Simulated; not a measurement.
## Single-point calculation of CdTe

CdTe (F-43m, 2 atoms in the cell), computed with DFT, PBE, plane waves, PAW, no spin polarisation.

The structure derives from an entry of the Crystallography Open Database. Some settings of this run were made unusual or wrong on purpose. The geometry comes from this level: r2SCAN. Figures and captions count atoms from 1; the log counts them from 0 in places.

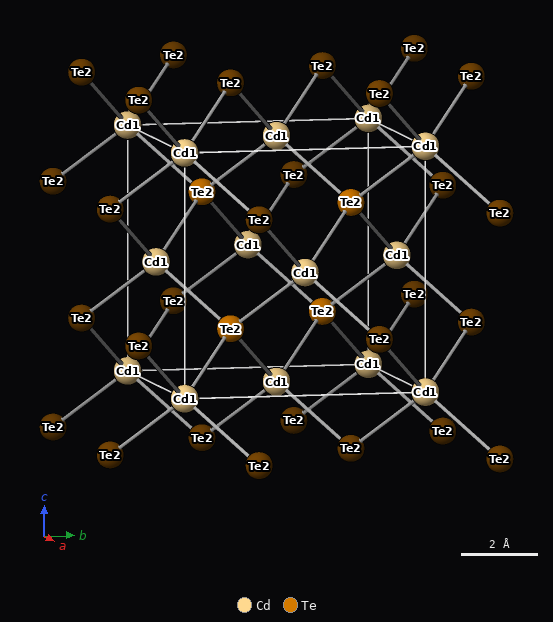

The input geometry (ball-and-stick view of the cell 4 times as large as that of the calculation, set on its symmetry axes, seen slightly off an axis; neighbours outside the cell are drawn fainter; atoms are numbered from 1 in the order of the input). Near neighbours in the crystal (not all of them lie inside the picture): Cd has 4 Te at 2.84 Å; Te has 4 Cd at 2.84 Å.

Input file
```yaml
crystal:
  lattice:
    - [0.0, 3.2799012448, 3.2799012448]
    - [3.2799012448, 0.0, 3.2799012448]
    - [3.2799012448, 3.2799012448, 0.0]
  atoms:
    - { symbol: Cd, position: [0.0, 0.0, 0.0] }
    - { symbol: Te, position: [0.25, 0.25, 0.25] }
kpoints:
  mp_grid: { grid: [6, 6, 6] }
hamiltonian:
  xc: pbe
scf:
  occupations: { method: fixed }
output:
  optics:
    e_range: [0.5, 30]
    de: 0.1
    sigma: 5
    scissors: 0
    scheme: fermi_dirac
    bands: scf
  write_density: true
  write_potential: true
  elf: true
  volumetric_format: npy
```

Hardware: 4 threads of Arm Neoverse V2, 128 GiB of memory available, shared host.

Command:
```bash
dft run input.yaml --threads 4 --pin off --max-ram 3686MiB --backend cpu --events-out ev --progress --plain --runs-dir out
```

What the program printed
```
Engine: dft, aarch64-unknown-linux-gnu
Pseudopotentials: kind: paw
Pseudopotential: Cd, paw, valence charge 20, recommended cutoff 420 eV (normal), Cd.paw
Pseudopotential: Te, paw, valence charge 16, recommended cutoff 420 eV (normal), Te.paw
Functional definition: PBE
  parameter kappa = 0.804
  parameter beta = 0.06672455060314922
  exchange = pbe_x(kappa = kappa, mu = beta*pi^2/3)
  correlation = pbe_c(beta = beta)
Crystal: 2 atoms, lattice volume = 70.569 Å³
Basis set: ecut = 420 eV, 1411 PW (Γ)
Bands: 22, of which v1, the nominal top of the filled ones, is band 18 counted from 1 (17 counted from 0)
Symmetry: 24 space group operations
Space group: F-43m (ITA 216), of the structure as read, at distance tolerance 4.1e-5 Å
k-points: 16 of 216 (time reversal used)
Non-local potential: Cd, projectors of the file, l = 0: 3, l = 1: 2, l = 2: 2, l = 3: 1
Non-local potential: Te, projectors of the file, l = 0: 2, l = 1: 2, l = 2: 2, l = 3: 2
PAW form: soft (Blöchl's): semilocal exchange-correlation on the pseudo side does not see the compensation charge
PAW one-centre angular grid: Cd, 590 points (default); XC on 64 Gauss nodes
PAW one-centre angular grid: Te, 590 points (default); XC on 64 Gauss nodes
Initial density: superposition of atomic densities (neutral atoms: chi_scale 0, normalization atom), corrected by the library's trained network
Initial wavefunctions: pseudopotential atomic-orbital guess
Functional: x = pbe(κ = 0.804, μ = 0.2195149727645171), c = pbe(β = 0.06672455060314922)
SCF iter   1: F=—  HF=-15235.328371 eV  |F-HF|=—  |Δ(HF+E_count)|=         —  Δρ=1.35e-3  dr2=3.28e-3  ethr=1.77e-3  ⟨swp⟩=4.8  Hψ=1366  notcnv=0  defer=29
preconditioner: auto → none  [insulator: Δε(μ)=0.640 eV  Ē_g=11.270 eV  n_scr=14 (ndim 8)  ℏωp=18.8 eV  f_vac=0.199  ε∞_Penn≈3.8]
SCF iter   2: F=—  HF=-15235.327732 eV  |F-HF|=—  |Δ(HF+E_count)|=   6.40e-4  Δρ=5.06e-4  dr2=1.87e-4  ethr=9.10e-6  ⟨swp⟩=3.0  Hψ=695  notcnv=0  defer=28
SCF iter   3: F=—  HF=-15235.327786 eV  |F-HF|=—  |Δ(HF+E_count)|=   5.40e-5  Δρ=1.88e-4  dr2=2.64e-5  ethr=5.21e-7  ⟨swp⟩=3.0  Hψ=676  notcnv=0  defer=28
SCF iter   4: F=—  HF=-15235.327820 eV  |F-HF|=—  |Δ(HF+E_count)|=   3.40e-5  Δρ=8.00e-5  dr2=6.70e-6  ethr=7.32e-8  ⟨swp⟩=2.2  Hψ=552  notcnv=0  defer=23
SCF iter   5: F=—  HF=-15235.327825 eV  |F-HF|=—  |Δ(HF+E_count)|=   5.51e-6  Δρ=2.24e-5  dr2=4.27e-7  ethr=1.86e-8  ⟨swp⟩=2.0  Hψ=506  notcnv=0  defer=3
SCF iter   6: F=—  HF=-15235.327828 eV  |F-HF|=—  |Δ(HF+E_count)|=   3.05e-6  Δρ=2.81e-6  dr2=7.03e-9  ethr=1.19e-9  ⟨swp⟩=2.0  Hψ=496  notcnv=0
SCF iter   7: F=—  HF=-15235.327828 eV  |F-HF|=—  |Δ(HF+E_count)|=   3.89e-8  Δρ=4.32e-7  dr2=1.29e-10  ethr=1.95e-11  ⟨swp⟩=2.1  Hψ=497  notcnv=0
SCF iter   8: F=-15235.327828 eV  HF=-15235.327828 eV  |F-HF|=1.09e-11  |Δ(HF+E_count)|=  7.28e-10  Δρ=7.81e-8  dr2=3.03e-12  ethr=1.00e-12  ⟨swp⟩=6.2  Hψ=1329  notcnv=0
SCF 1 converged in 8 iterations: F = -15235.327828 eV  dr2 = 3.03e-12
  greatest PAW one-centre occupation: 1.000 electrons in one spin orbital (limit 2), on the Cd atom at site 0 (counted from 0), in its partial waves of l = 0
```

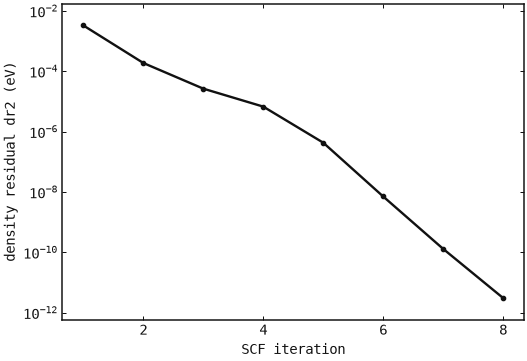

Convergence of the self-consistent field: density residual dr2 against the SCF iteration. The residual falls at every step.

```
Optics k sum: 0 of 16 k-points
Optics k sum: 1 of 16 k-points
Optics k sum: 2 of 16 k-points
Optics k sum: 3 of 16 k-points
Optics k sum: 4 of 16 k-points
Optics k sum: 5 of 16 k-points
Optics k sum: 6 of 16 k-points
Optics k sum: 7 of 16 k-points
Optics k sum: 8 of 16 k-points
Optics k sum: 9 of 16 k-points
Optics k sum: 10 of 16 k-points
Optics k sum: 11 of 16 k-points
Optics k sum: 12 of 16 k-points
Optics k sum: 13 of 16 k-points
Optics k sum: 14 of 16 k-points
Optics k sum: 15 of 16 k-points
Optics k sum: 16 of 16 k-points
Optics k sum: 0 of 16 k-points
Optics k sum: 1 of 16 k-points
Optics k sum: 2 of 16 k-points
Optics k sum: 3 of 16 k-points
Optics k sum: 4 of 16 k-points
Optics k sum: 5 of 16 k-points
Optics k sum: 6 of 16 k-points
Optics k sum: 7 of 16 k-points
Optics k sum: 8 of 16 k-points
Optics k sum: 9 of 16 k-points
Optics k sum: 10 of 16 k-points
Optics k sum: 11 of 16 k-points
Optics k sum: 12 of 16 k-points
Optics k sum: 13 of 16 k-points
Optics k sum: 14 of 16 k-points
Optics k sum: 15 of 16 k-points
Optics k sum: 16 of 16 k-points
NSCF: frozen V_eff on 1 k-points
NSCF: frozen V_eff on 1 k-points
SCF converged after 8 iterations
Free energy (F): -15235.327828 eV
Harris-Foulkes:  -15235.327828 eV  (|F-HF|=1.09e-11)
Internal energy: -15235.327828 eV  (E = F + TS)
E sigma→0 (E₀):  -15235.327828 eV
Fermi energy:    6.960527 eV
--- Per-component energies (eV) ---
  E_band       = -804.514906
  E_kinetic    = 685.064155
  E_local      = -5498.278213  (includes V_loc(G=0)·N_el)
  E_nonlocal   = -276.743732
  E_hartree    = 2765.804711
  E_xc         = -300.758694
  E_vxc        = -325.402453  (∫ρ·V_xc dr)
  E_paw        = -8745.982867  (= ΣΔE_a)
  E_vpaw       = -920.763954  (= ΣTr[D̂ρ^β])
  E_aug_tail   = -0.000164  (compensation charges beyond the density's cutoff)
  E_ewald      = -3864.433025
  E_smearing   = -0.000000  (= −TS)
  E_closure    = 0.000000  (closes the sum)
  Σ components = -15235.327828   (vs F -15235.327828, Δ=0.00e0)
--- Band table (eV; the first three rows and the last of 16) ---
  k-point 0: bands = ["-95.0749", "-56.1373", "-56.1373", "-56.1373", "-28.9780", "-28.9780", "-28.9780", "-28.9712", "-28.9712", "-4.0111", "-1.2027", "-1.2027", "-1.2027", "-0.9679", "-0.9679", "6.9605", "6.9605", "6.9605", "7.6225", "11.5990", "11.5990", "11.5990"]
  k-point 1: bands = ["-95.0749", "-56.1373", "-56.1373", "-56.1373", "-28.9780", "-28.9779", "-28.9779", "-28.9712", "-28.9712", "-3.9194", "-1.1859", "-1.1859", "-1.1228", "-0.9689", "-0.9689", "5.2727", "6.7498", "6.7498", "8.7303", "11.6743", "11.9209", "11.9209"]
  k-point 2: bands = ["-95.0749", "-56.1374", "-56.1373", "-56.1373", "-28.9780", "-28.9778", "-28.9778", "-28.9711", "-28.9711", "-3.7367", "-1.1569", "-1.1569", "-0.9652", "-0.9652", "-0.8644", "3.5274", "6.3943", "6.3943", "8.8465", "12.2054", "12.2054", "13.1179"]
  k-point 15: bands = ["-95.0749", "-56.1374", "-56.1374", "-56.1374", "-28.9782", "-28.9777", "-28.9775", "-28.9712", "-28.9709", "-3.5377", "-1.0839", "-1.0829", "-1.0095", "-0.9561", "-0.4637", "2.9183", "4.8881", "4.9871", "10.6089", "10.7899", "13.5788", "13.8990"]
```

File rho_z.tsv
```
# z_ang	rho[e/angstrom^3]
# format = dft-planar-average/11
# lattice	0.000000000	3.279901245	3.279901245
# lattice	3.279901245	0.000000000	3.279901245
# lattice	3.279901245	3.279901245	0.000000000
# sites	2
# site	48	0.000000000	0.000000000	0.000000000
# site	52	1.639950622	1.639950622	1.639950622
0.000000	1.218684e0
0.144953	1.188245e0
0.289905	1.071143e0
0.434858	9.334800e-1
0.579810	8.389607e-1
0.724763	8.150492e-1
0.869715	8.452252e-1
1.014668	8.841787e-1
1.159620	8.844343e-1
1.304573	8.199702e-1
1.449525	6.950977e-1
1.594478	5.376367e-1
1.739430	3.837729e-1
1.884383	2.625145e-1
2.029335	1.845619e-1
2.174288	1.407070e-1
2.319240	1.137452e-1
2.464193	9.340176e-2
2.609145	7.785931e-2
2.754098	6.686160e-2
2.899051	5.991664e-2
3.044003	5.716576e-2
3.188956	5.918146e-2
3.333908	6.771883e-2
3.478861	8.667680e-2
3.623813	1.244187e-1
3.768766	1.957791e-1
3.913718	3.173767e-1
4.058671	4.966778e-1
4.203623	7.204573e-1
4.348576	9.505396e-1
4.493528	1.133073e0
```

File v_z.tsv
```
# z_ang	v_es[eV]	v_tot[eV]
# format = dft-planar-average/11
# xc	pbe
# density_cutoff_ev	1680
# datasets	Cd=:simpson_from_first_knot:soft	Te=:simpson_from_first_knot:soft
# lattice	0.000000000	3.279901245	3.279901245
# lattice	3.279901245	0.000000000	3.279901245
# lattice	3.279901245	3.279901245	0.000000000
# sites	2
# site	48	0.000000000	0.000000000	0.000000000
# site	52	1.639950622	1.639950622	1.639950622
0.000000	2.931120e0	-7.733455e0
0.144953	2.201339e0	-8.738300e0
0.289905	1.868494e0	-9.229927e0
0.434858	2.081985e0	-9.092025e0
0.579810	2.843739e0	-8.324827e0
0.724763	4.038115e0	-7.033707e0
0.869715	5.446052e0	-5.431682e0
1.014668	6.766874e0	-3.835447e0
1.159620	7.690922e0	-2.590657e0
1.304573	8.028137e0	-1.906895e0
1.449525	7.839754e0	-1.717597e0
1.594478	7.417658e0	-1.710231e0
1.739430	7.068887e0	-1.568972e0
1.884383	7.013951e0	-1.094556e0
2.029335	7.362429e0	-2.208458e-1
2.174288	8.083907e0	9.829784e-1
2.319240	8.991403e0	2.332164e0
2.464193	9.798380e0	3.541062e0
2.609145	1.031501e1	4.401585e0
2.754098	1.058119e1	4.946919e0
2.899051	1.067568e1	5.207921e0
3.044003	1.061596e1	5.188221e0
3.188956	1.041149e1	4.969197e0
3.333908	1.003392e1	4.473208e0
3.478861	9.434777e0	3.533003e0
3.623813	8.653470e0	2.218925e0
3.768766	7.798129e0	7.223024e-1
3.913718	6.950069e0	-8.216383e-1
4.058671	6.140585e0	-2.325850e0
4.203623	5.361893e0	-3.770604e0
4.348576	4.599891e0	-5.141584e0
4.493528	3.795449e0	-6.463212e0
```

Outcome

```tsv
quantity	value
outcome	converged
space group (tolerance 0.01 Å)	F-43m (216)
electrons treated	36
free energy	−15235.3278 eV
Fermi energy	6.961 eV
gap on the k-point mesh	0.66 eV
wall time	3.2 s (CPU time 11 s)
peak memory	0.38 GiB
```

What went wrong

Some settings of this run were drawn to be unusual or wrong. It converged; results that depend on the unusual settings are not reference values.
